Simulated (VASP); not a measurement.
# InSe: what each functional gives, and what it costs, part 3 of 6

Aim: the band gap of InSe at many levels of theory on one cell, with the cost of each. LASPH is on for some levels and off for others; the table marks which. The start is a cell from a database of measured crystal structures.

VASP 6.6.1, plane waves and PAW; the level of theory is named at each step.

Still holding for the runs below: Spin-orbit coupling is off here; with elements this heavy it splits and shifts levels by tenths of an eV or more.

So far, least gap on mesh and path (eV): step 2 (bands, level LDA, k 4×4×4) 0.221; step 3 (bands, level PBEsol, k 4×4×4) 0.323; step 4 (bands, level r2SCAN, k 4×4×4) 0.855; step 5 (bands, level TB-mBJ, k 4×4×4) 1.37.

The database entry behind the starting cell differs from later determinations by our own check (c about 1.5 % long), so it need not match the best structure at ambient conditions.

### 6. Bands with TPSS, k 4×4×4

This step: TPSS; plane waves and PAW (In_d, Se) (VASP 6.6.1).

TPSS is an older meta-GGA.

INCAR reads:

```
SYSTEM = InSe
PREC = Accurate
ENCUT = 400
EDIFF = 1E-06
NELM = 100
ISMEAR = 0
SIGMA = 0.02
LREAL = .FALSE.
ALGO = Normal
METAGGA = TPSS
LASPH = .TRUE.
NBANDS = 33
LORBIT = 11
LWAVE = .FALSE.
LCHARG = .FALSE.
KPAR = 8
```

POSCAR reads:

```
InSe
1.0
    2.0000000000      1.1547005384      8.4400000000
   -2.0000000000      1.1547005384      8.4400000000
    0.0000000000     -2.3094010768      8.4400000000
In Se
2 2
Direct
    0.0000000000      0.0000000000      0.0000000000
    0.1114000000      0.1114000000      0.1114000000
    0.6165000000      0.6165000000      0.6165000000
    0.8281000000      0.8281000000      0.8281000000
```

KPOINTS reads:

```
Automatic mesh
0
Gamma
4 4 4
0 0 0
```

KPOINTS_OPT reads:

```
Line mode
16
Line-mode
Reciprocal
  0.00000000   0.00000000   0.00000000 GAMMA
  0.50000000   0.00000000   0.00000000 L

  0.50000000   0.00000000   0.00000000 L
  0.50000000   0.17914517  -0.17914517 B1

  0.82085483   0.50000000   0.17914517 B
  0.50000000   0.50000000   0.50000000 Z

  0.50000000   0.50000000   0.50000000 Z
  0.00000000   0.00000000   0.00000000 GAMMA

  0.00000000   0.00000000   0.00000000 GAMMA
  0.33957259   0.00000000  -0.33957259 X

  0.66042741   0.33957259   0.00000000 Q
  0.50000000   0.50000000   0.00000000 F

  0.50000000   0.50000000   0.00000000 F
  0.66042741   0.66042741   0.17914517 P1

  0.66042741   0.66042741   0.17914517 P1
  0.50000000   0.50000000   0.50000000 Z

  0.50000000   0.00000000   0.00000000 L
  0.82085483   0.33957259   0.33957259 P
```

Potentials, in the order of the species: In_d and Se (PBE family, release 64).

On the command line:

```console
> mpirun -np 8 vasp_std
```

Output:

```text
[... set-up lines as in an earlier step ...]
 entering main loop
       N       E                     dE             d eps       ncg     rms          rms(c)
DAV:   1     0.281362848986E+03    0.28136E+03   -0.14260E+04   866   0.106E+03
DAV:   2    -0.143750490655E+02   -0.29574E+03   -0.28092E+03   866   0.309E+02
DAV:   3    -0.503241424043E+02   -0.35949E+02   -0.35338E+02  1071   0.122E+02
DAV:   4    -0.518648976711E+02   -0.15408E+01   -0.15367E+01  1028   0.263E+01
[...]
DAV:  14    -0.467847859519E+02   -0.51162E-05   -0.25251E-05   804   0.262E-02    0.129E-02
DAV:  15    -0.467847895742E+02   -0.36223E-05   -0.97338E-06   875   0.157E-02    0.816E-03
DAV:  16    -0.467847894527E+02    0.12149E-06   -0.72546E-07   868   0.484E-03
   1 F= -.46784789E+02 E0= -.46784789E+02  d E =-.204360E-12
 Start KPOINTS_OPT (optional k-point list driver)
k-point batch [1-13\144]
       N       E                     dE             ncg
DAV:   1     0.146092333621E+04   -0.35514E+04      866
DAV:   2    -0.247935246131E+04   -0.39403E+04      890
DAV:   3    -0.297095467416E+04   -0.49160E+03     1058
DAV:   4    -0.299199887942E+04   -0.21044E+02     1028
DAV:   5    -0.299294537179E+04   -0.94649E+00     1316
DAV:   6    -0.299295640706E+04   -0.11035E-01     1067
DAV:   7    -0.299295689609E+04   -0.48902E-03     1316
DAV:   8    -0.299295690551E+04   -0.94223E-05     1035
DAV:   9    -0.299295690577E+04   -0.25580E-06      707
[...]
k-point batch [144-144\144]
       N       E                     dE             ncg
DAV:   1     0.122896513177E+05   -0.91132E+03       66
DAV:   2     0.119996930401E+05   -0.28996E+03       74
DAV:   3     0.119634688296E+05   -0.36224E+02       83
DAV:   4     0.119618839856E+05   -0.15848E+01       76
DAV:   5     0.119618040654E+05   -0.79920E-01      108
DAV:   6     0.119618032334E+05   -0.83193E-03       76
DAV:   7     0.119618031906E+05   -0.42810E-04      108
DAV:   8     0.119618031899E+05   -0.73386E-06       68
```

Wall time 7.4 min (8 MPI ranks of Intel Xeon 6975P-C (Granite Rapids), shared host); peak memory 4 GiB; 59 min of CPU time.

From OUTCAR (step 6):

```text
  Total        2.1789270      2.1789270      1.0364028     -0.0000000      0.0000000      0.0000000
  in kB       29.8510899     29.8510899     14.1986183     -0.0000000      0.0000000      0.0000000
  external PRESSURE =      24.6335994 kB  Pullay stress =       0.0000000 kB

 POSITION                                       TOTAL-FORCE (eV/Angst)
 -----------------------------------------------------------------------------------
      0.00000      0.00000      0.00000         0.000000     -0.000000      0.384991
      0.00000      0.00000      2.82065         0.000000      0.000000     -0.404408
      0.00000      0.00000     15.60978         0.000000      0.000000     -0.247364
      0.00000      0.00000     20.96749         0.000000      0.000000      0.266782
 -----------------------------------------------------------------------------------
    total drift:                                0.000000     -0.000000     -0.001065

  FREE ENERGIE OF THE ION-ELECTRON SYSTEM (eV)
  ---------------------------------------------------
  free  energy   TOTEN  =       -46.7847894527 eV

  energy  without entropy=      -46.7847894527  energy(sigma->0) =      -46.78478945

[... 2 parts as in an earlier step ...]

[... 1 further part left out ...]
[key lines of the parts left out:]
E-fermi :   4.1338
```

At this level the cell is under a pressure of 2.5 GPa, so at these settings it is away from equilibrium.

The electronic bands at the labelled points (eV, zero at the valence-band top; v1 is the highest filled band, c1 the lowest empty one):

| point | v4 | v3 | v2 | v1 | c1 | c2 | c3 | c4 |
| --- | --- | --- | --- | --- | --- | --- | --- | --- |
| Γ | -1.31 | -1.31 | -1.22 | -1.22 | 1.78 | 2.25 | 4.53 | 4.53 |
| L | -2.39 | -2.35 | -2.25 | -1.68 | 1.24 | 2.06 | 3.73 | 4.08 |
| B1 | -3.71 | -2.55 | -2.26 | -1.76 | 1.73 | 2.55 | 3.42 | 4.51 |
| jump to B | -3.71 | -2.55 | -2.26 | -1.76 | 1.73 | 2.55 | 3.42 | 4.51 |
| Z | -1.38 | -1.14 | -1.14 | 0.00 | 0.57 | 2.29 | 4.45 | 4.45 |
| Γ | -1.31 | -1.31 | -1.22 | -1.22 | 1.78 | 2.25 | 4.53 | 4.53 |
| X | -3.72 | -2.59 | -2.24 | -1.73 | 1.78 | 2.46 | 3.45 | 4.48 |
| jump to Q | -3.72 | -2.59 | -2.24 | -1.73 | 1.78 | 2.46 | 3.45 | 4.48 |
| F | -2.67 | -2.52 | -2.07 | -1.52 | 1.28 | 2.01 | 3.38 | 3.70 |
| P1 | -2.59 | -2.49 | -2.10 | -1.65 | 1.50 | 1.85 | 3.46 | 3.86 |
| Z | -1.38 | -1.14 | -1.14 | 0.00 | 0.57 | 2.29 | 4.45 | 4.45 |
| jump to L | -2.39 | -2.35 | -2.25 | -1.68 | 1.24 | 2.06 | 3.73 | 4.08 |
| P | -2.59 | -2.49 | -2.10 | -1.65 | 1.50 | 1.85 | 3.46 | 3.86 |

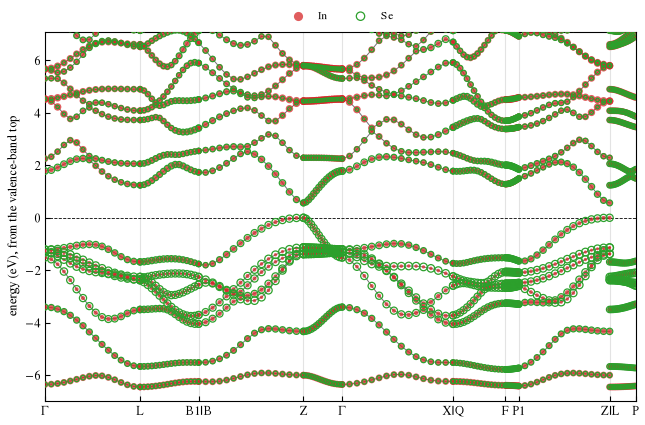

Electronic bands along the path; dots are coloured as in the legend, and their area grows with the weight.

The gap is 0.57 eV, direct at Z. Against LDA that is +0.35 eV; this run took 3.6 times the core time.

### 7. Bands with BLYP, k 4×4×4

This step: BLYP; plane waves and PAW (In_d, Se) (VASP 6.6.1).

BLYP comes from molecular chemistry and underbinds dense solids.

INCAR: that of step 6 with these lines changed.

```diff
@@ -9,4 +9,7 @@
 ALGO = Normal
-METAGGA = TPSS
-LASPH = .TRUE.
+GGA = B5
+ALDAX = 1
+AGGAX = 1
+AGGAC = 1
+ALDAC = 0
 NBANDS = 33
```

POSCAR is that of step 6.

KPOINTS is that of step 6.

KPOINTS_OPT is that of step 6.

On the command line:

```console
> mpirun -np 8 vasp_std
```

Output:

```text
[banner, memory and clock lines left out]
running    8 mpi-ranks, on    1 nodes
[...]
[... a notice as in an earlier step ...]

 [... a notice as in an earlier step ...]

 LDA part: xc-table for (Slater(with rela. corr.)+VWN5), standard interpolation
 POSCAR, INCAR and KPOINTS ok, starting setup
[...]
entering main loop
       N       E                     dE             d eps       ncg     rms          rms(c)
DAV:   1     0.325717483435E+03    0.32572E+03   -0.14256E+04   866   0.106E+03
DAV:   2     0.262098276965E+02   -0.29951E+03   -0.28431E+03   882   0.309E+02
DAV:   3    -0.107571158794E+02   -0.36967E+02   -0.36384E+02  1045   0.119E+02
DAV:   4    -0.123471079195E+02   -0.15900E+01   -0.15863E+01  1028   0.262E+01
[...]
DAV:  11    -0.117796494381E+02   -0.79623E-04   -0.15432E-04  1079   0.720E-02    0.377E-02
DAV:  12    -0.117796421428E+02    0.72952E-05   -0.17805E-05  1161   0.266E-02    0.150E-02
DAV:  13    -0.117796430345E+02   -0.89166E-06   -0.48566E-06   923   0.113E-02
   1 F= -.11779643E+02 E0= -.11779643E+02  d E =-.440161E-17
 Start KPOINTS_OPT (optional k-point list driver)
k-point batch [1-13\144]
       N       E                     dE             ncg
DAV:   1     0.169646662555E+04   -0.33159E+04      866
DAV:   2    -0.222029811067E+04   -0.39168E+04      882
DAV:   3    -0.272168891474E+04   -0.50139E+03     1066
DAV:   4    -0.274382843665E+04   -0.22140E+02     1004
DAV:   5    -0.274485404100E+04   -0.10256E+01     1348
DAV:   6    -0.274486875627E+04   -0.14715E-01     1068
DAV:   7    -0.274486961827E+04   -0.86200E-03     1340
DAV:   8    -0.274486963340E+04   -0.15128E-04     1124
DAV:   9    -0.274486963378E+04   -0.38547E-06      732
[...]
k-point batch [144-144\144]
       N       E                     dE             ncg
DAV:   1     0.123076757215E+05   -0.89330E+03       66
DAV:   2     0.120195842938E+05   -0.28809E+03       74
DAV:   3     0.119827483091E+05   -0.36836E+02       83
DAV:   4     0.119810981851E+05   -0.16501E+01       76
DAV:   5     0.119810113046E+05   -0.86881E-01      116
DAV:   6     0.119810106646E+05   -0.64001E-03       76
DAV:   7     0.119810106247E+05   -0.39839E-04      108
DAV:   8     0.119810106238E+05   -0.93968E-06       68
```

It took 2.7 min on 8 MPI ranks; peak memory 3.7 GiB; 22 min of CPU time.

OUTCAR, selected parts (step 7):

```text
  Total        5.0244272      5.0244272      3.0936497      0.0000000     -0.0000000      0.0000000
  in kB       68.8341701     68.8341701     42.3827035      0.0000000     -0.0000000      0.0000000
  external PRESSURE =      60.0170146 kB  Pullay stress =       0.0000000 kB

 POSITION                                       TOTAL-FORCE (eV/Angst)
 -----------------------------------------------------------------------------------
      0.00000      0.00000      0.00000         0.000000     -0.000000      0.440508
      0.00000      0.00000      2.82065         0.000000     -0.000000     -0.449546
      0.00000      0.00000     15.60978         0.000000      0.000000     -0.435062
      0.00000      0.00000     20.96749         0.000000      0.000000      0.444099
 -----------------------------------------------------------------------------------
    total drift:                               -0.000000     -0.000000     -0.000521

  FREE ENERGIE OF THE ION-ELECTRON SYSTEM (eV)
  ---------------------------------------------------
  free  energy   TOTEN  =       -11.7796430345 eV

  energy  without entropy=      -11.7796430345  energy(sigma->0) =      -11.77964303

[... 2 parts as in an earlier step ...]

[... 1 further part left out ...]
[key lines of the parts left out:]
E-fermi :   4.6322
```

At this level the cell is under a pressure of 6.0 GPa, so at these settings it is away from equilibrium.

The electronic bands at the labelled points (eV, zero at the valence-band top; v1 is the highest filled band, c1 the lowest empty one):

| point | v4 | v3 | v2 | v1 | c1 | c2 | c3 | c4 |
| --- | --- | --- | --- | --- | --- | --- | --- | --- |
| Γ | -1.30 | -1.30 | -1.20 | -1.20 | 1.65 | 2.14 | 4.35 | 4.35 |
| L | -2.37 | -2.32 | -2.22 | -1.67 | 1.27 | 1.93 | 3.70 | 4.06 |
| B1 | -3.62 | -2.50 | -2.23 | -1.77 | 1.81 | 2.36 | 3.45 | 4.45 |
| jump to B | -3.62 | -2.50 | -2.23 | -1.77 | 1.81 | 2.36 | 3.45 | 4.45 |
| Z | -1.36 | -1.13 | -1.13 | 0.00 | 0.38 | 2.20 | 4.27 | 4.27 |
| Γ | -1.30 | -1.30 | -1.20 | -1.20 | 1.65 | 2.14 | 4.35 | 4.35 |
| X | -3.63 | -2.53 | -2.21 | -1.74 | 1.87 | 2.28 | 3.46 | 4.42 |
| jump to Q | -3.63 | -2.53 | -2.21 | -1.74 | 1.87 | 2.28 | 3.46 | 4.42 |
| F | -2.64 | -2.48 | -2.04 | -1.51 | 1.15 | 2.02 | 3.37 | 3.72 |
| P1 | -2.57 | -2.45 | -2.06 | -1.63 | 1.37 | 1.86 | 3.45 | 3.86 |
| Z | -1.36 | -1.13 | -1.13 | 0.00 | 0.38 | 2.20 | 4.27 | 4.27 |
| jump to L | -2.37 | -2.32 | -2.22 | -1.67 | 1.27 | 1.93 | 3.70 | 4.06 |
| P | -2.57 | -2.45 | -2.06 | -1.63 | 1.37 | 1.86 | 3.45 | 3.86 |

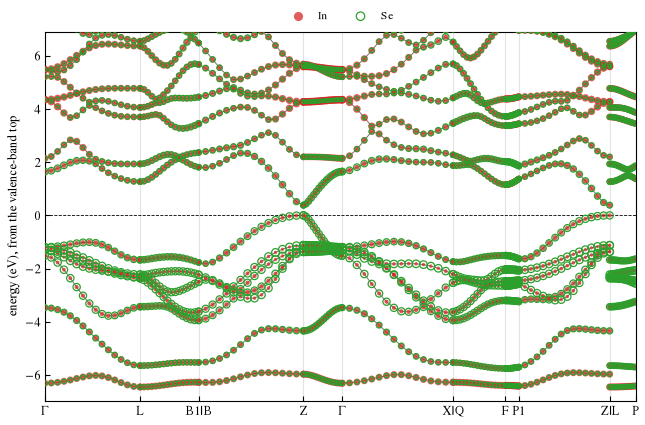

Electronic bands along the path; dots are coloured as in the legend, and their area grows with the weight.

The gap is 0.38 eV, direct at Z. Against LDA that is +0.16 eV; this run took 1.3 times the core time.

### 8. Starting orbitals for the hybrid with PBEsol, k 4×4×4

This step: PBEsol; plane waves and PAW (In_d, Se) (VASP 6.6.1).

A hybrid converges badly from random orbitals, so a cheap semilocal run writes a WAVECAR on the same mesh first.

INCAR reads:

```
SYSTEM = InSe
PREC = Accurate
ENCUT = 400
EDIFF = 1E-05
NELM = 100
ISMEAR = 0
SIGMA = 0.02
LREAL = .FALSE.
ALGO = Normal
GGA = PS
NBANDS = 25
LORBIT = 11
LWAVE = .TRUE.
LCHARG = .FALSE.
KPAR = 8
```

POSCAR is that of step 7.

KPOINTS is that of step 7.

On the command line:

```console
> mpirun -np 8 vasp_std
```

Output:

```text
[... set-up lines as in an earlier step ...]
 entering main loop
       N       E                     dE             d eps       ncg     rms          rms(c)
DAV:   1     0.306585804101E+03    0.30659E+03   -0.14977E+04   650   0.139E+03
DAV:   2     0.174712063735E+02   -0.28911E+03   -0.28308E+03   669   0.361E+02
DAV:   3    -0.147721368722E+02   -0.32243E+02   -0.31797E+02   842   0.139E+02
DAV:   4    -0.159378617284E+02   -0.11657E+01   -0.11640E+01   769   0.295E+01
DAV:   5    -0.159931521816E+02   -0.55290E-01   -0.55284E-01  1058   0.557E+00    0.654E+00
DAV:   6    -0.155427922344E+02    0.45036E+00   -0.94287E-01   873   0.169E+01    0.396E+00
DAV:   7    -0.155110681523E+02    0.31724E-01   -0.36530E-01   898   0.484E+00    0.112E+00
DAV:   8    -0.155075075168E+02    0.35606E-02   -0.33367E-02   978   0.212E+00    0.575E-01
DAV:   9    -0.155076739278E+02   -0.16641E-03   -0.49444E-03   817   0.501E-01    0.138E-01
DAV:  10    -0.155077034420E+02   -0.29514E-04   -0.31987E-04   979   0.142E-01    0.717E-02
DAV:  11    -0.155077692815E+02   -0.65839E-04   -0.12420E-04   702   0.109E-01    0.177E-02
DAV:  12    -0.155077661897E+02    0.30918E-05   -0.10134E-05   422   0.413E-02
   1 F= -.15507766E+02 E0= -.15507766E+02  d E =-.834400E-19
 writing wavefunctions
```

The job ended after 25 s (8 MPI ranks; peak memory 3.6 GiB; 3.1 min of CPU time).

OUTCAR, selected parts (step 8):

```text
   k-points           NKPTS =     13   k-points in BZ     NKDIM =     13   number of bands    NBANDS=     25

   NELECT =      38.0000    total number of electrons

 E-fermi :   4.1078

 k-point     1 :       0.0000    0.0000    0.0000
  band No.  band energies     occupation
    ...
     15       2.4329      2.00000
     16       2.6858      2.00000
     17       2.6858      2.00000
     18       2.7784      2.00000
     19       2.7784      2.00000
     20       5.6044      0.00000
     21       5.9693      0.00000
     22       8.3282      0.00000
     23       8.3282      0.00000
     24       9.0862      0.00000
    ...

  Total        0.6974188      0.6974188     -0.3858089     -0.0000000      0.0000000      0.0000000
  in kB        9.5545701      9.5545701     -5.2855446     -0.0000000      0.0000000      0.0000000
  external PRESSURE =       4.6078652 kB  Pullay stress =       0.0000000 kB

 POSITION                                       TOTAL-FORCE (eV/Angst)
 -----------------------------------------------------------------------------------
      0.00000      0.00000      0.00000         0.000000      0.000000      0.291238
      0.00000      0.00000      2.82065         0.000000      0.000000     -0.308266
      0.00000      0.00000     15.60978         0.000000     -0.000000     -0.096183
      0.00000      0.00000     20.96749         0.000000     -0.000000      0.113211
 -----------------------------------------------------------------------------------
    total drift:                               -0.000000     -0.000000     -0.000778

  FREE ENERGIE OF THE ION-ELECTRON SYSTEM (eV)
  ---------------------------------------------------
  free  energy   TOTEN  =       -15.5077661897 eV

  energy  without entropy=      -15.5077661897  energy(sigma->0) =      -15.50776619

[... 7 parts as in an earlier step ...]

[... 9 further parts left out ...]
```

The gap is read on the k-mesh alone, so it is an upper bound where the band edges lie off the mesh.

Numbers from this step:

* SCF cycles: 12
* bands: 25
* free energy (TOTEN): -15.51 eV
* Fermi energy: 4.108 eV
* pressure: 0.4608 GPa
* gap on the k-mesh: 0.3225 eV
* least direct gap on the k-mesh: 0.3225 eV

Force by atom:

| atom | x (eV/Å) | y (eV/Å) | z (eV/Å) | size |
| --- | --- | --- | --- | --- |
| In1 | 0.000 | 0.000 | 0.291 | 0.291 |
| In2 | 0.000 | 0.000 | -0.308 | 0.308 |
| Se3 | 0.000 | 0.000 | -0.096 | 0.096 |
| Se4 | 0.000 | 0.000 | 0.113 | 0.113 |

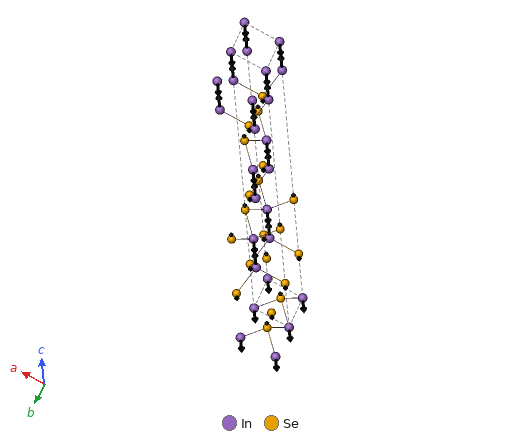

Force as arrows, the longest 0.308 eV/Å. Bonds to atoms that aren't drawn are left out. 1×2×1 conventional cells are drawn. Some periodic images of atoms are drawn too.

(Continued in part 4 of 6.)

[Lines on the potential files, build, host, timing and source positions are cut from VASP's logs without a mark.]

[Logs are printed without paths, hosts, clocks, repeated set-up lines and the standing remarks that a program may print on its own settings, such as how far it seeks lower states.]

[Hosts, paths, dates, database ids (printed as entryN), source tags and the programs' standing remarks are cut or masked in the printed files.]

[A measured line is paired with the nearest computed mode of its activity, which favours agreement.]

[In band tables of VASP the shares of atoms and orbitals are scaled to a sum of 1 inside the atoms' spheres.]
